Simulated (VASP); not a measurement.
# Gap, carriers and strain in TlCl, part 3 of 8

Aim: the gap of TlCl, the masses at its band edges and their response to strain. The start is a computed cell from the Materials Project.

VASP 6.6.1, plane waves and PAW; the level of theory is named at each step.

Still holding for the runs below: LASPH is switched on together with spin-orbit coupling, so the change from the scalar run holds both.

So far, least gap on mesh and path (eV): step 3 (bands on a dense mesh, LDA) 2.14; step 5 (bands with spin-orbit coupling, LDA, spin-orbit coupling) 1.99.

## (6) Effective masses with spin-orbit coupling

Level of this step: LDA, spin-orbit coupling; plane waves and PAW (Tl_d, Cl) (VASP).

The masses are taken again with the coupling, at the edges of the step before.

INCAR

```
SYSTEM = TlCl
PREC = Accurate
ENCUT = 400
EDIFF = 1E-08
NELM = 100
ISMEAR = 0
SIGMA = 0.02
LREAL = .FALSE.
ALGO = Normal
GGA = CA
LNONCOLLINEAR = .TRUE.
MAGMOM = 0 0 0 0 0 0
NBANDS = 32
GGA_COMPAT = .FALSE.
LASPH = .TRUE.
LSORBIT = .TRUE.
LORBIT = 11
LWAVE = .FALSE.
LCHARG = .FALSE.
KPAR = 4
```

POSCAR

```
TlCl
1.0
    0.0000000000      3.2195510000      3.2195510000
    3.2195510000      0.0000000000      3.2195510000
    3.2195510000      3.2195510000      0.0000000000
Tl Cl
1 1
Direct
    0.0000000000      0.0000000000      0.0000000000
    0.5000000000      0.5000000000      0.5000000000
```

KPOINTS

```
Automatic mesh
0
Gamma
8 8 8
0 0 0
```

KPOINTS_OPT

```
points round the band edges
26
Reciprocal
  0.5000000000   0.0000000000   0.0000000000 1
  0.5000000000   0.0000000000   0.0000000000 1
  0.5000000000  -0.0040992596  -0.0040992596 1
  0.5000000000   0.0040992596   0.0040992596 1
  0.4959007404   0.0000000000  -0.0040992596 1
  0.5040992596   0.0000000000   0.0040992596 1
  0.4959007404  -0.0040992596   0.0000000000 1
  0.5040992596   0.0040992596   0.0000000000 1
  0.5000000000  -0.0153722237  -0.0153722237 1
  0.5000000000   0.0153722237   0.0153722237 1
  0.4846277763   0.0000000000  -0.0153722237 1
  0.5153722237   0.0000000000   0.0153722237 1
  0.4846277763  -0.0153722237   0.0000000000 1
  0.5153722237   0.0153722237   0.0000000000 1
  0.5000000000  -0.0040992596  -0.0040992596 1
  0.5000000000   0.0040992596   0.0040992596 1
  0.4959007404   0.0000000000  -0.0040992596 1
  0.5040992596   0.0000000000   0.0040992596 1
  0.4959007404  -0.0040992596   0.0000000000 1
  0.5040992596   0.0040992596   0.0000000000 1
  0.5000000000  -0.0153722237  -0.0153722237 1
  0.5000000000   0.0153722237   0.0153722237 1
  0.4846277763   0.0000000000  -0.0153722237 1
  0.5153722237   0.0000000000   0.0153722237 1
  0.4846277763  -0.0153722237   0.0000000000 1
  0.5153722237   0.0153722237   0.0000000000 1
```

The projector-augmented-wave data sets are Tl_d and Cl (LDA family, release 64).

Run with:

```
$ mpirun -np 4 vasp_ncl
```

The log of the run:

```text
[... set-up lines as in an earlier step ...]
 entering main loop
       N       E                     dE             d eps       ncg     rms          rms(c)
[... 12 cycles as in an earlier step ...]
DAV:  13    -0.708130563937E+01   -0.22851E-08   -0.28280E-06  2216   0.963E-03    0.725E-03
DAV:  14    -0.708130563932E+01    0.45020E-10   -0.16349E-06  2224   0.801E-03    0.114E-03
DAV:  15    -0.708130559861E+01    0.40716E-07   -0.18749E-07  2168   0.246E-03    0.110E-03
DAV:  16    -0.708130558928E+01    0.93303E-08   -0.96582E-08  2152   0.180E-03
   1 F= -.70813056E+01 E0= -.70813056E+01  d E =-.438185E-16  mag=    -0.0000    -0.0000    -0.0000
 Start KPOINTS_OPT (optional k-point list driver)
k-point batch [1-26\26]
       N       E                     dE             ncg
DAV:   1    -0.363290979487E+03   -0.12061E+05     1768
DAV:   2    -0.282605427044E+04   -0.24628E+04     1944
DAV:   3    -0.296883254056E+04   -0.14278E+03     2008
DAV:   4    -0.297022030156E+04   -0.13878E+01     1992
DAV:   5    -0.297024359698E+04   -0.23295E-01     2000
DAV:   6    -0.297024418934E+04   -0.59236E-03     2024
DAV:   7    -0.297024420886E+04   -0.19518E-04     2024
DAV:   8    -0.297024420960E+04   -0.74074E-06     2024
DAV:   9    -0.297024420963E+04   -0.30780E-07     1896
DAV:  10    -0.297024420963E+04   -0.18345E-08     1416
```

Wall time 48 s (4 MPI ranks of Intel Xeon 6975P-C (Granite Rapids), shared host); peak memory 1.2 GiB.

From OUTCAR (step 6):

```text
   NELECT =      20.0000    total number of electrons

 E-fermi :   1.4306

 k-point     1 :       0.0000    0.0000    0.0000
  band No.  band energies     occupation
    ...
     16      -0.6351      1.00000
     17      -0.4631      1.00000
     18      -0.4631      1.00000
     19      -0.4631      1.00000
     20      -0.4631      1.00000
     21       6.6944      0.00000
     22       6.6944      0.00000
     23       8.6744      0.00000
     24       8.6744      0.00000
     25       8.6744      0.00000
    ...

  Total       -1.1243875     -1.1243875     -1.1243875     -0.0000000     -0.0000000     -0.0000000
  in kB      -26.9904832    -26.9904832    -26.9904832     -0.0000000     -0.0000000     -0.0000000
  external PRESSURE =     -26.9904832 kB  Pullay stress =       0.0000000 kB

 POSITION                                       TOTAL-FORCE (eV/Angst)
 -----------------------------------------------------------------------------------
      0.00000      0.00000      0.00000         0.000000     -0.000000      0.000000
      3.21955      3.21955      3.21955         0.000000      0.000000     -0.000000
 -----------------------------------------------------------------------------------
    total drift:                                0.000000      0.000000      0.000000

  FREE ENERGIE OF THE ION-ELECTRON SYSTEM (eV)
  ---------------------------------------------------
  free  energy   TOTEN  =        -7.0813055893 eV

  energy  without entropy=       -7.0813055893  energy(sigma->0) =       -7.08130559

 Spin-Orbit-Coupling matrix elements
 Ion:    1  E_soc:     -0.3745415
 Ion:    2  E_soc:     -0.0048454

 magnetization (x)
# of ion       s       p       d       tot
------------------------------------------
    1       -0.000   0.000   0.000  -0.000
    2        0.000   0.000   0.000   0.000
--------------------------------------------------
tot         -0.000   0.000   0.000  -0.000

 magnetization (y)
# of ion       s       p       d       tot
------------------------------------------
    1        0.000   0.000   0.000   0.000
    2        0.000   0.000   0.000   0.000
--------------------------------------------------
tot          0.000   0.000   0.000   0.000

 magnetization (z)
# of ion       s       p       d       tot
------------------------------------------
    1        0.000   0.000   0.000   0.000
    2       -0.000   0.000   0.000   0.000
--------------------------------------------------
tot         -0.000   0.000   0.000   0.000

[... 8 parts as in an earlier step ...]

[... 9 further parts left out ...]
```

This step gave:

```yaml
electronic_steps: 16
fermi_energy: 1.431 eV
pressure: -2.699 GPa
```

The spin moment in the PAW sphere vanishes on all atoms.

On-site spin-orbit energy by atom:

```csv
atom,on-site spin-orbit energy (eV)
Tl1,-0.375
Cl2,-0.005
```

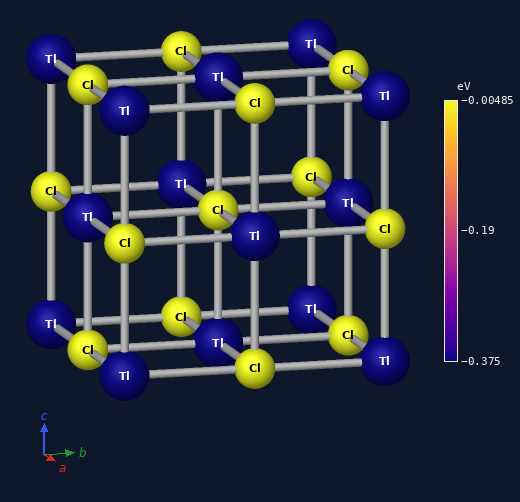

Atoms coloured by on-site spin-orbit energy. Some periodic images of atoms are drawn too.

Central differences; holes have negative curvature. Effective masses along the Cartesian axes:

```csv
edge,band from the gap,direction,step (Å⁻¹),mass (electron masses)
VBM,-1,x,0.008,-0.4321
VBM,-2,x,0.008,-0.4321
VBM,-1,y,0.008,-0.4321
VBM,-2,y,0.008,-0.4321
VBM,-1,z,0.008,-0.4321
VBM,-2,z,0.008,-0.4321
VBM,-1,x,0.03,-0.4364
VBM,-2,x,0.03,-0.4364
VBM,-1,y,0.03,-0.4364
VBM,-2,y,0.03,-0.4364
VBM,-1,z,0.03,-0.4364
VBM,-2,z,0.03,-0.4364
CBM,1,x,0.008,0.3343
CBM,2,x,0.008,0.3343
CBM,1,y,0.008,0.3343
CBM,2,y,0.008,0.3343
CBM,1,z,0.008,0.3343
CBM,2,z,0.008,0.3343
CBM,1,x,0.03,0.337
CBM,2,x,0.03,0.337
CBM,1,y,0.03,0.337
CBM,2,y,0.03,0.337
CBM,1,z,0.03,0.337
CBM,2,z,0.03,0.337
```

(Continued in part 4 of 8.)

[Lines on the potential files, build, host, timing and source positions are cut from VASP's logs without a mark.]

[Logs are printed without paths, hosts, clocks, repeated set-up lines and the standing remarks that a program may print on its own settings, such as how far it seeks lower states.]

[Hosts, paths, dates, database ids (printed as entryN), source tags and the programs' standing remarks are cut or masked in the printed files.]

[In band tables of VASP the shares of atoms and orbitals are scaled to a sum of 1 inside the atoms' spheres.]
